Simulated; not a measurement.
# Ca_Ga in GaN (F-43m), charge 0, part 2 of 2

Aim: the structure, spin and electronic states of Ca_Ga in GaN (F-43m) with charge 0. The model is a cell of 54 host atoms with 1 Ga taken out and 1 Ca put in.

Plane-wave PAW DFT, r2SCAN; relaxation and single points of a defect supercell.

So far: The starting structure; Geometry, r2SCAN.

**2. Geometry, r2SCAN (continued)**

Level of this step: plane-wave PAW DFT, r2SCAN; relaxation of all atoms of a defect supercell; PAW set soft_1.

Relaxation path:

| step | energy less that of the first step (eV) | largest force component (eV/Å) |
| --- | --- | --- |
| 1 | 0.0000 | 3.8534 |
| 2 | -3.0300 | 1.3855 |
| 3 | -3.7218 | 0.2058 |
| 4 | -3.7457 | 0.2152 |
| 5 | -3.7449 | 0.1966 |
| 6 | -3.7548 | 0.1338 |
| 7 | -3.7525 | 0.1763 |
| 8 | -3.7641 | 0.0711 |
| 9 | -3.7595 | 0.1182 |
| 10 | -3.7664 | 0.0110 |

Relaxation steps 5, 7, 9 were tried and not accepted.

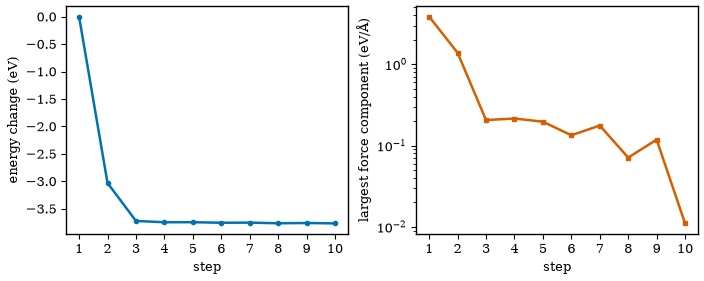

Energy and largest force along the relaxation.

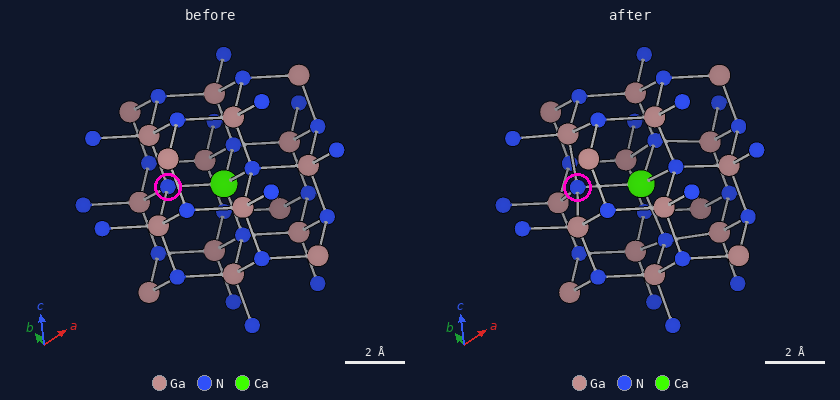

Before and after: the atoms that start within 5 Å of the centre. N18, which moves most, is ringed if it is among them.

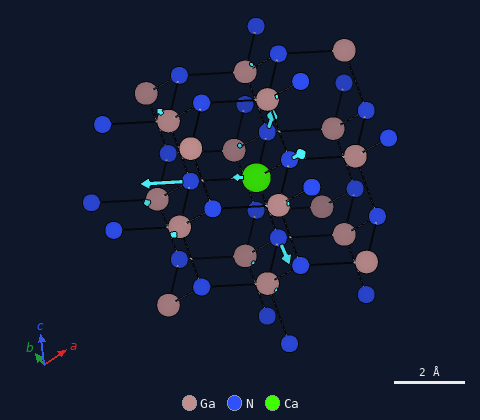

Displacements in the relaxation from the typed sites near the centre, exaggerated, the mean shift taken out; the longest in the cell stands for 0.37 Å.

The atoms that moved most (Å, from the sites as typed, ahead of the random displacement, the mean shift of all atoms taken out):

```csv
atom,dx,dy,dz,length
N18,0.212,-0.215,-0.215,0.371
N36,0.116,0.130,0.130,0.218
N34,-0.119,-0.107,0.119,0.199
N30,-0.119,0.119,-0.107,0.199
Ca35,0.072,-0.058,-0.058,0.109
Ga5,0.050,-0.052,0.018,0.074
Ga13,0.050,0.018,-0.052,0.074
Ga17,-0.023,-0.049,-0.049,0.073
```

The largest force component ends at 0.0110 eV/Å, within the tolerance of 0.02 eV/Å. The energy fell by 3.77 eV, counted from the randomly displaced start.

Neighbours of Ca35 at the end:

| atom | distance (Å) |
| --- | --- |
| N34 | 2.191 |
| N30 | 2.191 |
| N36 | 2.193 |
| N18 | 2.211 |
| Ga5 | 3.162 |
| Ga13 | 3.162 |
| Ga17 | 3.170 |
| Ga23 | 3.197 |
| Ga31 | 3.198 |
| Ga21 | 3.202 |
| Ga25 | 3.203 |
| Ga33 | 3.210 |
| Ga29 | 3.210 |

**3. Single point**

This run also reports how far each state near the gap is spread, and the spin density at the nuclei.

File q0_M1.point/input.yaml:

```yaml
crystal:
  checkpoint: "../q0_M1.relax.run"
  host: checkpoint
basis:
  ecutwfc: 500
  xc_grid: 2
hamiltonian:
  xc: r2scan
  pseudopotentials: { kind: paw, paw: { folder: soft_1 } }
kpoints:
  mp_grid: { grid: [2, 2, 2], shift: [0.5, 0.5, 0.5] }
magnetization:
  spin_polarized: true
  initial_magnetization: 1
  spin_locking: { lock_magnetization: hard }
scf:
  occupations: { method: fixed }
  max_iter: 80
output:
  forces: true
  eigenvalues: true
  charged_corrections:
    epsilon: 6.0
    static_epsilon: 10.56
    defect_position: [0.333333, 0.666667, 0.666667]
  eigenstates: { localisation: true }
  populations: true
  efg: {}
checkpoint:
  read: "../q0_M1.relax.run"
  write: "../q0_M1.point.run"
  compress: false
  write_wavefunctions: false
  write_every: 100000
```

Launch:

```sh
dft run input.yaml --threads 4 --pin off --max-ram 15073MiB --backend cpu --events-out ev --progress --plain --runs-dir out
```

Numbers of over 12 decimals in the logs are rounded to 6 here.

The log of the run:

```text
[...]
crystal.checkpoint: the structure is that of <dir>, a `relax` run, at its step 10: its result, under r2scan at a charge of 0 e; 54 atoms read, 0 with a starting moment; crystal.structure_sha256 for this input is
[...]
Crystal: 54 atoms, lattice volume = 614.353 Å³
Basis set: ecut = 500 eV, 15593 PW (Γ), exchange–correlation on 144×144×144 points (8 copies of the dense FFT grid, shifted against one another)
Bands: 296, of which v1, the nominal top of the filled ones, is band 242 counted from 1 (241 counted from 0)
Symmetry: 1 space group operations
[...]
k-points: 4 of 8 (time reversal used)
[...]
Stability of the state it starts from, as read at its close in the collinear treatment: not read, because the mixer in use, unlike msr1, does not test its closes by its own steps (another_mixer); its run was given moments
Starting moments: Σ|m| = 1 μB on 54 of 54 sites; this step starts from the density that it was given
[...]
SCF iter   1: F=—  HF=-110791.133382 eV  |F-HF|=—  |Δ(HF+E_count)|=         —  Δρ=9.78e-7 (↑9.64e-7 ↓9.78e-7)  dr2=1.72e-8  dr2_τ=1.25e-10  dr2_m=1.41e-11  M=1.000 μB ∫|m|=1.194 μB  β_m=1.20  ethr=1.13e-11  ⟨swp⟩=3.0  Hψ=5846  notcnv=0
[...]
SCF iter   2: F=-110791.133382 eV  HF=-110791.133382 eV  |F-HF|=1.09e-8  |Δ(HF+E_count)|=   1.08e-8  Δρ=7.74e-7 (↑7.70e-7 ↓7.74e-7)  dr2=1.10e-8  dr2_τ=7.27e-11  dr2_m=3.32e-12  M=1.000 μB ∫|m|=1.194 μB  ethr=3.56e-12  ⟨swp⟩=2.0  Hψ=4332  notcnv=0
SCF 1 converged in 2 iterations: F = -110791.133382 eV  dr2 = 1.10e-8
[...]
this state was not tested for a lower state beside it, because the mixer in use, unlike msr1, does not test its closes by its own steps (another_mixer; see scf.mixing.algorithm and scf.lower_state_search)
SCF converged after 2 iterations
Magnetization: 1.0000 μB (242.0000 up, 241.0000 down)
Absolute magnetization: 1.1960 μB (∫|ρ↑−ρ↓|, with the PAW one-centre terms)
[...]
Per-site moments (μB) at R_I (Å): [(4.160791401344781e-5, 0.802946), (0.00430265, 0.803725), (4.690982132529363e-5, 0.802952), [... 51 left out ...]
Free energy (F): -110791.133382 eV
[...]
Internal energy: -110791.133382 eV  (E = F + TS)
E sigma→0 (E₀):  -110791.133382 eV
Fermi energy:    9.634944 (↑ 9.518159, ↓ 9.634944) eV
[...]
--- Forces (eV/Å), atoms counted from 1 ---
  atom   1  Ga    -0.00688002     0.00116353     0.00040710
  atom   2  N      0.00429432    -0.00194788     0.00171911
  [... 15 atoms left out ...]
  atom  18  N     -0.00702497     0.00053822    -0.00002765
  [... 6 atoms left out ...]
  atom  25  Ga    -0.00138810    -0.00035057    -0.00204620
  [... 3 atoms left out ...]
  atom  29  Ga     0.00077337     0.00331759    -0.00722106
  atom  30  N      0.00130681    -0.00016698    -0.00098401
  [... 3 atoms left out ...]
  atom  34  N     -0.00041754    -0.00045275     0.00013058
  atom  35  Ca    -0.00302483     0.00456952     0.00344541
  atom  36  N      0.00039818     0.00173278    -0.00001520
  [... 10 atoms left out ...]
  atom  47  Ga     0.00078959    -0.00088215    -0.00456477
  [... 3 atoms left out ...]
  atom  51  Ga     0.00214486    -0.00569028    -0.00056522
  [... 1 atom left out ...]
  atom  53  Ga     0.01111899    -0.00327470    -0.00637385
  [... 1 atom left out ...]
  max |Σ_I F_I| component: 4.08e-3 eV/Å
--- PAW observables at the nuclei: V_zz in 10²¹ V/m², potentials from the cell's mean, atoms counted from 1 ---
  [... 34 lines on atoms farther from the defect left out ...]
  atom  18  N  V_zz =    +1.596882   η = 0.0335   by run symmetry: allowed
            electrostatic potential = -517.785822 V   contact ρ = 1413.745293 e/Å³   contact ρ_s (e/Å³): all electrons +0.558015, valence +1.083119
  [... 12 lines on atoms farther from the defect left out ...]
  atom  25  Ga V_zz =    +2.927332   η = 0.6352   by run symmetry: allowed
[...]
atom  29  Ga V_zz =    +2.832688   η = 0.7100   by run symmetry: allowed
[...]
atom  30  N  V_zz =    -5.025195   η = 0.0180   by run symmetry: allowed
[...]
atom  34  N  V_zz =    -5.023792   η = 0.0182   by run symmetry: allowed
[...]
atom  35  Ca V_zz =    +1.602988   η = 0.1423   by run symmetry: allowed
[...]
atom  36  N  V_zz =    -4.512218   η = 0.0290   by run symmetry: allowed
[...]
atom  47  Ga V_zz =    -3.314417   η = 0.2169   by run symmetry: allowed
[...]
atom  51  Ga V_zz =    -3.313041   η = 0.2164   by run symmetry: allowed
[...]
atom  53  Ga V_zz =    -3.242730   η = 0.0723   by run symmetry: allowed
[...]
--- Band table (eV; the first three rows and the last of 8) ---
[...]
[... further k-points left out ...]
--- Löwdin populations: 54 sites ---
  site symbol       q [e]    m [muB]
     0     Ga     12.1637    -0.0005
     1      N      5.8034     0.0057
  [... 15 atoms left out ...]
    17      N      5.8062     0.5095
  [... 6 atoms left out ...]
    24     Ga     12.1974    -0.0029
  [... 3 atoms left out ...]
    28     Ga     12.1964    -0.0031
    29      N      5.9634     0.0690
  [... 3 atoms left out ...]
    33      N      5.9634     0.0692
    34     Ca      8.1730     0.0039
    35      N      5.9521     0.1048
  [... 10 atoms left out ...]
    46     Ga     12.1903    -0.0044
  [... 3 atoms left out ...]
    50     Ga     12.1903    -0.0044
  [... 1 atom left out ...]
    52     Ga     12.1903    -0.0065
  [... 1 atom left out ...]
  spilling = 0.002172 (of n_electrons = 483.000000)
```

Elapsed: 2.3 min, on 4 threads of Arm Neoverse V1, shared host; peak memory 4.8 GiB.

States next to the filling edge at the first k-point, on the run's own zero (eigenstates.tsv). The participation number counts the atoms that a state is spread over, of 54; bands count from 0.

```csv
spin,band,energy (eV),occupation,participation,largest share on,share
down,235,8.903,1.00,30.6,N12,0.05
down,236,8.929,1.00,31.2,N28,0.06
down,237,9.261,1.00,26.4,N30,0.08
down,238,9.319,1.00,31.1,N10,0.05
down,239,9.443,1.00,5.1,N36,0.41
down,240,9.624,1.00,9.9,N30,0.20
down,241,9.825,0.00,5.5,N18,0.39
down,242,12.411,0.00,52.2,N2,0.02
down,243,13.976,0.00,47.1,Ca35,0.05
down,244,14.145,0.00,47.1,Ca35,0.04
down,245,14.155,0.00,49.1,Ga53,0.04
up,236,8.873,1.00,29.8,N16,0.06
up,237,8.997,1.00,24.9,N36,0.11
up,238,9.206,1.00,21.5,N34,0.11
up,239,9.217,1.00,8.5,N36,0.30
up,240,9.408,1.00,34.0,N36,0.05
up,241,9.518,1.00,14.6,N30,0.15
up,242,12.385,0.00,52.3,N2,0.02
up,243,13.959,0.00,47.1,Ca35,0.05
up,244,14.140,0.00,48.7,Ca35,0.04
up,245,14.141,0.00,46.9,Ca35,0.04
up,246,14.206,0.00,49.3,N10,0.03
```

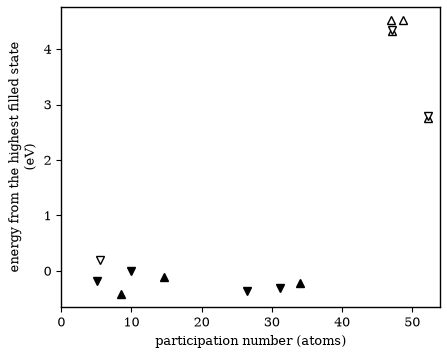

States next to the filling edge at the first k-point: energy against spread. Filled marks are occupied, open marks empty; triangles up and down are the spins.

Under r2SCAN at the first k-point of a 2×2×2 shifted mesh, the highest filled state is spin down, spread over 10 of 54 atoms, and the lowest empty one, 0.20 eV above it, is spin down, spread over 5 of 54 atoms.

Valence electrons by atom (Löwdin), nearest atoms first, with the excess over far atoms of the same element, which can also hold differences between inequivalent host sites (the log counts sites from 0):

```
atom  distance from the centre (Å)  electrons  excess
Ca35                          0.11      8.173       -
 N30                          2.14      5.963   0.162
 N34                          2.15      5.963   0.162
 N36                          2.16      5.952   0.150
 N18                          2.32      5.806   0.005
Ga47                          3.18     12.190   0.030
Ga51                          3.18     12.190   0.030
Ga53                          3.19     12.190   0.030
```

The largest moments in the atoms' spheres: N18 0.37, N36 0.07, N54 0.07, N50 0.06, N42 0.06, N34 0.05 μB.

Contact couplings A = (2/3) μ0 ge μB gN μN ρs / (2S h), for each element's most abundant magnetic isotope:

```
atom  isotope  distance from the centre (Å)  contact spin density (e/Å³)  A (MHz)
Ga17     69Ga                          3.25                       -0.589    -93.9
Ga13     69Ga                          3.26                       -0.557    -88.8
 Ga5     69Ga                          3.26                       -0.557    -88.8
Ga53     69Ga                          3.19                       -0.264    -42.1
Ga51     69Ga                          3.18                       -0.205    -32.7
Ga47     69Ga                          3.18                       -0.205    -32.6
 N18      14N                          2.32                        0.558     26.7
Ga49     69Ga                          5.50                       -0.164    -26.1
Ga41     69Ga                          5.50                       -0.164    -26.1
Ga31     69Ga                          3.20                       -0.151    -24.1
```

From the caveats of place-levels on the r2SCAN run of this state at a 2×2×2 shifted mesh, each cut to its opening words:

- charge 0 (1 μB): its alignment with the host at atomic sites is doubtful: the mean over the far sites moves by +0.0717 eV from their farther parts to their nearer, more than [...]
- charge 0 (1 μB): the far atoms show a dipole or second moment of the defect's charge, for which the correction takes or leaves out 0.076 eV: further moments aren't read, and [...]
- charge 0 (1 μB): flagged: stability check not made

**4. What came out**

```json
{
 "charge": "0",
 "total moment": "1.00 μB, locked in the input",
 "energy gained in the first finished relaxation of this state as set up": "3.77 eV, from the randomly displaced start",
 "largest displacement from the ideal sites": "0.37 Å",
 "neighbours of Ca35": "N 2.19, N 2.19, N 2.19, N 2.21, Ga 3.16, Ga 3.16, Ga 3.17, Ga 3.20, Ga 3.20, Ga 3.20, Ga 3.20, Ga 3.21, Ga 3.21 Å",
 "move of Ca35 off its site": "0.11 Å",
 "highest filled state at the first k-point": "spin down, spread over 10 of 54 atoms",
 "lowest empty state at the first k-point": "0.20 eV above it, spin down, spread over 5 of 54 atoms",
 "largest moment in an atom's sphere": "0.37 μB on N18",
 "largest contact hyperfine coupling": "-94 MHz (69Ga, Ga17)"
}
```

What this shows: At charge 0 the cell relaxes by 3.77 eV from its start (a figure that depends in part on that start) in its first finished relaxation; after the last one (r2SCAN) atoms stand up to 0.37 Å from the ideal sites; at the first k-point the highest filled state is spread over 10 of 54 atoms and the lowest empty one lies 0.20 eV above it. place-levels (r2SCAN) holds charge 0 at 1 μB, and puts (+1/0) at -0.01 eV and (0/−1) at 0.41 eV above the valence top, with a gap of 2.17 eV. The energy fell by 3.766 eV from the randomly displaced start; against the sites as typed, N18 ends farthest off, by 0.37 Å, once the mean shift is taken out. What this leaves open: r2SCAN makes the gap too small and tends to spread out bound carriers.

[Logs are printed without paths, hosts, clocks, repeated set-up lines and the standing remarks that a program may print on its own settings, such as how far it seeks lower states.]

[Hosts, paths, dates, database ids (printed as entryN), source tags and the programs' standing remarks are cut or masked in the printed files.]

[A defect's name tells the site on which it was built; relaxed atoms can leave that site.]

[For some hosts the program warned that the k-mesh of the response run may be too coarse for force constants and the static dielectric constant; such warnings are not shown here.]
